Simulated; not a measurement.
# Charge state +1 of C_O in SrO (Fm-3m), part 2 of 2

Aim: the structure, spin and electronic states of C_O in SrO (Fm-3m) with charge +1. The model is a cell of 54 host atoms with 1 O taken out and 1 C put in.

Plane-wave PAW DFT, r2SCAN; relaxation and single points of a defect supercell at fixed charge in a uniform background.

So far: Set-up; Relaxation, r2SCAN.

## (2) Relaxation, r2SCAN (continued)

Level of this step: plane-wave PAW DFT, r2SCAN; relaxation of all atoms of a defect supercell at fixed charge in a uniform background; PAW set soft_1.

Step by step:

```
step  energy less that of the first step (eV)  largest force component (eV/Å)
   1                                   0.0000                          2.6048
   2                                  -1.3040                          0.3298
   3                                  -1.4317                          0.1238
   4                                  -1.4419                          0.0039
   5                                  -1.4419                          0.0040
```

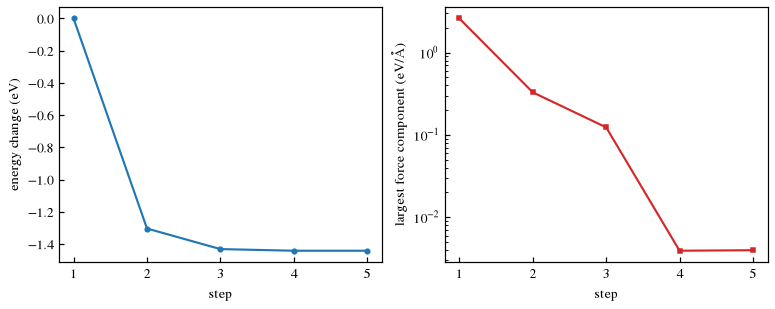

Energy and largest force along the relaxation.

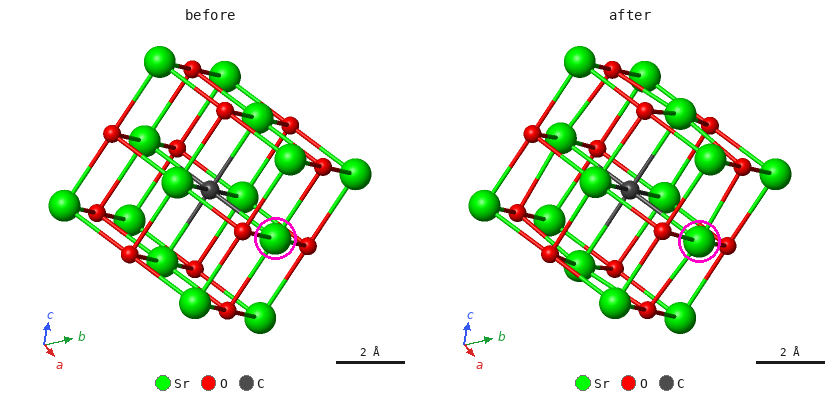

Before and after: the atoms that start within 5 Å of the centre. Sr49, which moves most, is ringed if it is among them.

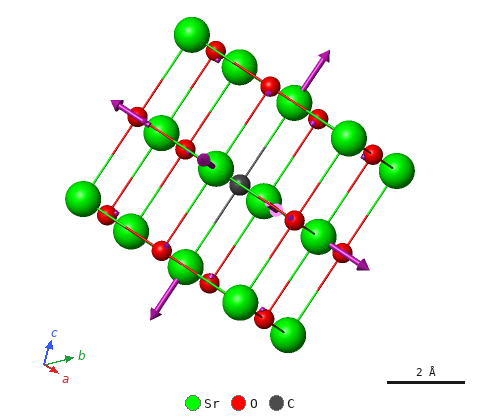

Displacements in the relaxation from the typed sites near the centre, exaggerated, the mean shift taken out; the longest in the cell stands for 0.15 Å.

The atoms that moved most (Å, from the sites as typed, ahead of the random displacement, the mean shift of all atoms taken out):

| atom | dx | dy | dz | length |
| --- | --- | --- | --- | --- |
| Sr49 | 0.000 | 0.001 | 0.152 | 0.152 |
| Sr31 | -0.001 | -0.152 | -0.001 | 0.152 |
| Sr43 | -0.152 | -0.001 | -0.001 | 0.152 |
| Sr27 | -0.001 | -0.001 | -0.152 | 0.152 |
| Sr33 | 0.151 | 0.000 | 0.001 | 0.151 |
| Sr45 | 0.001 | 0.151 | 0.001 | 0.151 |
| O10 | 0.010 | -0.011 | -0.001 | 0.015 |
| O38 | 0.000 | 0.011 | -0.010 | 0.014 |

The largest force component ends at 0.0040 eV/Å, within the tolerance of 0.02 eV/Å. The energy fell by 1.44 eV, counted from the randomly displaced start.

Neighbours of C52 at the end:

| atom | distance (Å) |
| --- | --- |
| Sr45 | 2.731 |
| Sr49 | 2.732 |
| Sr33 | 2.732 |
| Sr43 | 2.732 |
| Sr31 | 2.732 |
| Sr27 | 2.732 |
| O10 | 3.634 |
| O38 | 3.634 |
| O40 | 3.634 |
| O54 | 3.634 |
| O14 | 3.634 |
| O16 | 3.635 |
| O22 | 3.635 |
| O50 | 3.635 |
| O46 | 3.635 |
| O48 | 3.635 |

## (3) Single point

The relaxed structure is kept and the sampling changed to a 2×2×2 shifted mesh. This run also reports how far each state near the gap is spread, and the spin density at the nuclei.

The sampling is now a 2×2×2 shifted mesh.

Input file qp1_M3.point/input.yaml:

```yaml
crystal:
  checkpoint: "../qp1_M3.relax.run"
  host: checkpoint
total_charge: 1
basis:
  ecutwfc: 500
  xc_grid: 2
hamiltonian:
  xc: r2scan
  pseudopotentials: { kind: paw, paw: { folder: soft_1 } }
kpoints:
  mp_grid: { grid: [2, 2, 2], shift: [0.5, 0.5, 0.5] }
magnetization:
  spin_polarized: true
  initial_magnetization: 3
  spin_locking: { lock_magnetization: hard }
scf:
  occupations: { method: fermi_dirac, width: 0.01 }
  max_iter: 80
output:
  forces: true
  eigenvalues: true
  charged_corrections:
    epsilon: 3.86
    static_epsilon: 21.43
    defect_position: [0.666667, 0.666667, 0.333333]
  eigenstates: { localisation: true }
  populations: true
  efg: {}
checkpoint:
  read: "../qp1_M3.relax.run"
  write: "../qp1_M3.point.run"
  compress: false
  write_wavefunctions: false
  write_every: 100000
```

Run with:

```bash
dft run input.yaml --threads 4 --pin off --max-ram 15073MiB --backend cpu --events-out ev --progress --plain --runs-dir out
```

Numbers of over 12 decimals in the logs are rounded to 6 here.

What it wrote:

```text
[...]
crystal.checkpoint: the structure is that of <dir>, a `relax` run, at its step 5: its result, under r2scan at a charge of 1 e; 54 atoms read, 0 with a starting moment; crystal.structure_sha256 for this input is
Sr: output.efg is read without spin–orbit coupling, which moves field gradients at and beside such atoms by some per cent and up to a factor of two; PAW files take it under magnetization.noncollinear and magnetization.spin_orbit
[...]
Crystal: 54 atoms, lattice volume = 927.516 Å³
Basis set: ecut = 500 eV, 23505 PW (Γ), exchange–correlation on 160×160×160 points (8 copies of the dense FFT grid, shifted against one another)
Bands: 270, of which v1, the nominal top of the filled ones, is band 215 counted from 1 (214 counted from 0)
Symmetry: 1 space group operations
[...]
k-points: 4 of 8 (time reversal used)
[...]
Stability of the state it starts from, as read at its close in the collinear treatment: not read, because the mixer in use, unlike msr1, does not test its closes by its own steps (another_mixer); its run was given moments
Starting moments: Σ|m| = 3 μB on 54 of 54 sites; this step starts from the density that it was given
[...]
SCF iter   1: F=—  HF=-111117.085664 eV  |F-HF|=—  |Δ(HF+E_count)|=         —  Δρ=2.78e-4 (↑2.78e-4 ↓2.51e-4)  dr2=2.64e-3  dr2_τ=3.48e-5  dr2_m=8.46e-5  M=3.000 μB ∫|m|=3.089 μB  β_m=1.20  ethr=3.64e-7  ⟨swp⟩=11.5  Hψ=21368  notcnv=0  defer=37
eigensolver tolerance schedule calibrated: the retry pair's looser diagonalisation under-reported the residual by θ = 0.41 (0.10/decade); [...]
[...]
SCF iter   2: F=—  HF=-111117.085266 eV  |F-HF|=—  |Δ(HF+E_count)|=   3.98e-4  Δρ=1.09e-4 (↑1.09e-4 ↓1.08e-4)  dr2=5.70e-4  dr2_τ=8.26e-6  dr2_m=1.64e-6  M=3.000 μB ∫|m|=3.085 μB  β_m=1.20  ethr=3.64e-7  ⟨swp⟩=2.0  Hψ=3196  notcnv=0  defer=25  κ⁻¹=1.0e0(r=1)
[...]
SCF iter   8: F=-111117.086941 eV  HF=-111117.086941 eV  |F-HF|=1.60e-8  |Δ(HF+E_count)|=   9.64e-8  Δρ=1.06e-6 (↑1.04e-6 ↓1.06e-6)  dr2=2.03e-8  dr2_τ=4.34e-10  dr2_m=1.81e-9  M=3.000 μB ∫|m|=3.082 μB  ethr=2.16e-11  ⟨swp⟩=11.4  Hψ=12114  notcnv=0
SCF 1 converged in 8 iterations: F = -111117.086941 eV  dr2 = 2.03e-8
[...]
this state was not tested for a lower state beside it, because the mixer in use, unlike msr1, does not test its closes by its own steps (another_mixer; see scf.mixing.algorithm and scf.lower_state_search)
SCF converged after 8 iterations
Magnetization: 3.0000 μB (216.0000 up, 213.0000 down)
Absolute magnetization: 3.0805 μB (∫|ρ↑−ρ↓|, with the PAW one-centre terms)
[...]
Per-site moments (μB) at R_I (Å): [(3.179949908855101e-5, 1.061668), (0.018080, 1.006204), (3.1626483617496735e-5, 1.061494), [... 51 left out ...]
Free energy (F): -111117.086941 eV
[...]
Internal energy: -111117.086941 eV  (E = F + TS)
E sigma→0 (E₀):  -111117.086941 eV
Fermi energy:    8.491758 (↑ 9.530784, ↓ 8.488701) eV
[...]
--- Forces (eV/Å), atoms counted from 1 ---
  atom   1  Sr     0.00152689     0.00197365     0.00045745
  atom   2  O      0.00345135     0.00504683    -0.00014781
  [... 24 atoms left out ...]
  atom  27  Sr     0.00668970     0.00992912     0.00075037
  [... 3 atoms left out ...]
  atom  31  Sr     0.00752507     0.00079949     0.00665522
  [... 1 atom left out ...]
  atom  33  Sr    -0.00106095    -0.00406336    -0.00621538
  [... 2 atoms left out ...]
  atom  36  O     -0.00570871     0.00038186     0.00254880
  [... 6 atoms left out ...]
  atom  43  Sr     0.00073116     0.00776512     0.00559083
  [... 1 atom left out ...]
  atom  45  Sr    -0.00554760     0.00239276    -0.00687661
  atom  46  O      0.00091476     0.00085249    -0.00040518
  [... 1 atom left out ...]
  atom  48  O     -0.00185416    -0.00408054     0.00420444
  atom  49  Sr    -0.00423819    -0.00532015    -0.00127741
  [... 2 atoms left out ...]
  atom  52  C      0.00013832    -0.00176154    -0.00309111
  [... 2 atoms left out ...]
  max |Σ_I F_I| component: 3.33e-3 eV/Å
--- PAW observables at the nuclei: V_zz in 10²¹ V/m², potentials from the cell's mean, atoms counted from 1 ---
  [... 52 lines on atoms farther from the defect left out ...]
  atom  27  Sr V_zz =    +3.555271   η = 0.0050   by run symmetry: allowed
            electrostatic potential = -5511.197075 V   contact ρ = 414136.886959 e/Å³   contact ρ_s (e/Å³): all electrons +0.499444, valence +0.444086
  [... 6 lines on atoms farther from the defect left out ...]
  atom  31  Sr V_zz =    +3.548407   η = 0.0038   by run symmetry: allowed
[...]
atom  33  Sr V_zz =    +3.551482   η = 0.0050   by run symmetry: allowed
[...]
atom  36  O  V_zz =    +0.407404   η = 0.5088   by run symmetry: allowed
[...]
atom  43  Sr V_zz =    +3.552314   η = 0.0046   by run symmetry: allowed
[...]
atom  45  Sr V_zz =    +3.550515   η = 0.0077   by run symmetry: allowed
[...]
atom  46  O  V_zz =    +0.401148   η = 0.4702   by run symmetry: allowed
[...]
atom  48  O  V_zz =    +0.407487   η = 0.5010   by run symmetry: allowed
[...]
atom  49  Sr V_zz =    +3.553186   η = 0.0022   by run symmetry: allowed
[...]
atom  52  C  V_zz =    +0.003054   η = 0.4486   by run symmetry: allowed
[...]
--- Charged-cell corrections in eV (Makov–Payne, q = +1.000 e, ε = 3.860 of the electrons, 21.430 with the ions) ---
[...]
E_corr1          = +0.552417  (monopole, q²α_M/2εL)
  F Makov-Payne    = n/a  (the rows are of the electrons' constant alone; dft place-levels tells what screens the charge)
[...]
--- Band table (eV; the first three rows and the last of 8) ---
[...]
[... further k-points left out ...]
--- Löwdin populations: 54 sites ---
  site symbol       q [e]    m [muB]
     0     Sr      8.3300    -0.0002
     1      O      7.3697     0.0186
  [... 24 atoms left out ...]
    26     Sr      8.3217     0.0069
  [... 3 atoms left out ...]
    30     Sr      8.3217     0.0069
  [... 1 atom left out ...]
    32     Sr      8.3217     0.0069
  [... 2 atoms left out ...]
    35      O      7.3681     0.0107
  [... 6 atoms left out ...]
    42     Sr      8.3217     0.0069
  [... 1 atom left out ...]
    44     Sr      8.3217     0.0069
    45      O      7.3682     0.0106
  [... 1 atom left out ...]
    47      O      7.3681     0.0107
    48     Sr      8.3217     0.0069
  [... 2 atoms left out ...]
    51      C      4.8522     2.6930
  [... 2 atoms left out ...]
  spilling = 0.017873 (of n_electrons = 429.000000)
```

Run time: 2.9 min. Hardware: 4 threads of Intel Xeon Platinum 8223CL at 3.00GHz (Skylake/Cascade Lake), shared host; peak memory 6.5 GiB.

Under r2SCAN at a 2×2×2 shifted mesh the largest force component on this structure is 0.01 eV/Å.

States next to the filling edge at the first k-point, on the run's own zero (eigenstates.tsv). The participation number counts the atoms that a state is spread over, of 54; bands count from 0.

| spin | band | energy (eV) | occupation | participation | largest share on | share |
| --- | --- | --- | --- | --- | --- | --- |
| down | 207 | 7.405 | 1.00 | 20.6 | O26 | 0.07 |
| down | 208 | 7.420 | 1.00 | 19.4 | O6 | 0.09 |
| down | 209 | 7.420 | 1.00 | 19.5 | O44 | 0.09 |
| down | 210 | 7.422 | 1.00 | 18.5 | O42 | 0.08 |
| down | 211 | 7.497 | 1.00 | 19.7 | O18 | 0.07 |
| down | 212 | 7.497 | 1.00 | 19.7 | O42 | 0.07 |
| down | 213 | 9.512 | 0.00 | 2.1 | C52 | 0.69 |
| down | 214 | 9.553 | 0.00 | 2.1 | C52 | 0.69 |
| down | 215 | 9.554 | 0.00 | 2.1 | C52 | 0.69 |
| down | 216 | 11.822 | 0.00 | 49.2 | Sr9 | 0.03 |
| down | 217 | 11.822 | 0.00 | 49.2 | Sr47 | 0.03 |
| up | 210 | 7.399 | 1.00 | 20.2 | O26 | 0.07 |
| up | 211 | 7.412 | 1.00 | 18.6 | O6 | 0.09 |
| up | 212 | 7.412 | 1.00 | 18.6 | O6 | 0.09 |
| up | 213 | 7.417 | 1.00 | 18.0 | O42 | 0.08 |
| up | 214 | 7.496 | 1.00 | 20.7 | O18 | 0.07 |
| up | 215 | 7.496 | 1.00 | 20.7 | O42 | 0.07 |
| up | 216 | 11.800 | 0.00 | 49.3 | Sr35 | 0.03 |
| up | 217 | 11.800 | 0.00 | 49.3 | Sr33 | 0.03 |
| up | 218 | 11.857 | 0.00 | 48.8 | Sr5 | 0.03 |
| up | 219 | 12.274 | 0.00 | 48.9 | Sr31 | 0.03 |
| up | 220 | 12.274 | 0.00 | 48.9 | Sr49 | 0.03 |

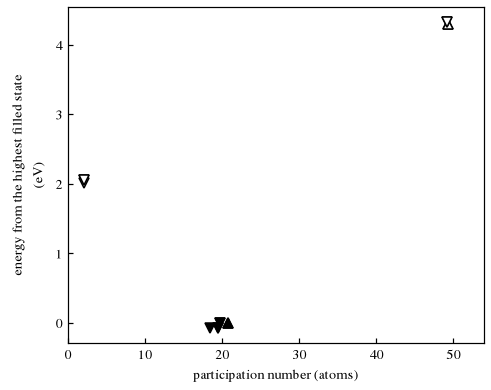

States next to the filling edge at the first k-point: energy against spread. Filled marks are occupied, open marks empty; triangles up and down are the spins.

Under r2SCAN at the first k-point of a 2×2×2 shifted mesh, the highest filled state is spin down, spread over 20 of 54 atoms, and the lowest empty one, 2.01 eV above it, is spin down, spread over 2 of 54 atoms.

Löwdin populations of the atoms near the centre, and their excess over far atoms of the same element, which can also hold differences between inequivalent host sites (the log counts sites from 0):

```csv
atom,distance from the centre (Å),electrons,excess
C52,0.00,4.852,-
Sr27,2.73,8.322,-0.008
Sr33,2.73,8.322,-0.008
Sr45,2.73,8.322,-0.008
Sr31,2.73,8.322,-0.008
Sr43,2.73,8.322,-0.008
Sr49,2.74,8.322,-0.008
O48,3.63,7.368,-0.003
```

The largest moments in the atoms' spheres: C52 2.10, Sr45 0.02, Sr49 0.02, Sr33 0.02, Sr43 0.02, Sr31 0.02 μB.

Contact couplings A = (2/3) μ0 ge μB gN μN ρs / (2S h), for each element's most abundant magnetic isotope:

```csv
atom,isotope,distance from the centre (Å),contact spin density (e/Å³),A (MHz)
C52,13C,0.00,0.623,34.6
Sr45,87Sr,2.73,0.502,-4.8
Sr33,87Sr,2.73,0.501,-4.8
Sr49,87Sr,2.74,0.501,-4.8
Sr43,87Sr,2.73,0.500,-4.8
Sr31,87Sr,2.73,0.500,-4.8
Sr27,87Sr,2.73,0.499,-4.8
O30,17O,5.17,0.0475,-1.4
O2,17O,5.18,0.0474,-1.4
O8,17O,5.17,0.0474,-1.4
```

From the caveats of place-levels on the r2SCAN run of this state at a 2×2×2 shifted mesh, each cut to its opening words:

- charge +1 (3 μB): its alignment with the host at atomic sites is doubtful: the cell is too small to show whether the defect's potential has decayed: take a larger one
- charge +1 (3 μB): flagged: stability check not made

## (4) What came out

```
charge                                                                 : +1
total moment                                                           : 3.00 μB, locked in the input
energy gained in the first finished relaxation of this state as set up : 1.44 eV, from the randomly displaced start
largest displacement from the ideal sites                              : 0.15 Å
neighbours of C52                                                      : Sr 2.73, Sr 2.73, Sr 2.73, Sr 2.73, Sr 2.73, Sr 2.73 Å
correction by place-levels, image charge and alignment (r2SCAN)        : 0.15 eV
move of C52 off its site                                               : 0.00 Å
highest filled state at the first k-point                              : spin down, spread over 20 of 54 atoms
lowest empty state at the first k-point                                : 2.01 eV above it, spin down, spread over 2 of 54 atoms
largest moment in an atom's sphere                                     : 2.10 μB on C52
largest contact hyperfine coupling                                     : 35 MHz (13C, C52)
```

What this shows: At charge +1 the cell relaxes by 1.44 eV from its start (a figure that depends in part on that start) in its first finished relaxation; after the last one (r2SCAN) atoms stand up to 0.15 Å from the ideal sites; at the first k-point the highest filled state is spread over 20 of 54 atoms and the lowest empty one lies 2.01 eV above it. place-levels (r2SCAN) holds charge +1 at 3 μB (lowest) and 1 μB (0.57 eV over the lowest), and puts (+1/0) at 1.64 eV above the valence top, with a gap of 3.80 eV. The energy fell by 1.442 eV from the randomly displaced start; against the sites as typed, Sr49 ends farthest off, by 0.15 Å, once the mean shift is taken out. Against a neutral run at the same places, place-levels reads the difference in charge as narrow (0.80 Å where it is widest against the cell, wide from 1.55 Å); the carrier so read can be that of either run. Limits: r2SCAN makes the gap too small and tends to spread out bound carriers.

[Logs are printed without paths, hosts, clocks, repeated set-up lines and the standing remarks that a program may print on its own settings, such as how far it seeks lower states.]

[Hosts, paths, dates, database ids (printed as entryN), source tags and the programs' standing remarks are cut or masked in the printed files.]

[A defect's name tells the site on which it was built; relaxed atoms can leave that site.]

[For some hosts the program warned that the k-mesh of the response run may be too coarse for force constants and the static dielectric constant; such warnings are not shown here.]
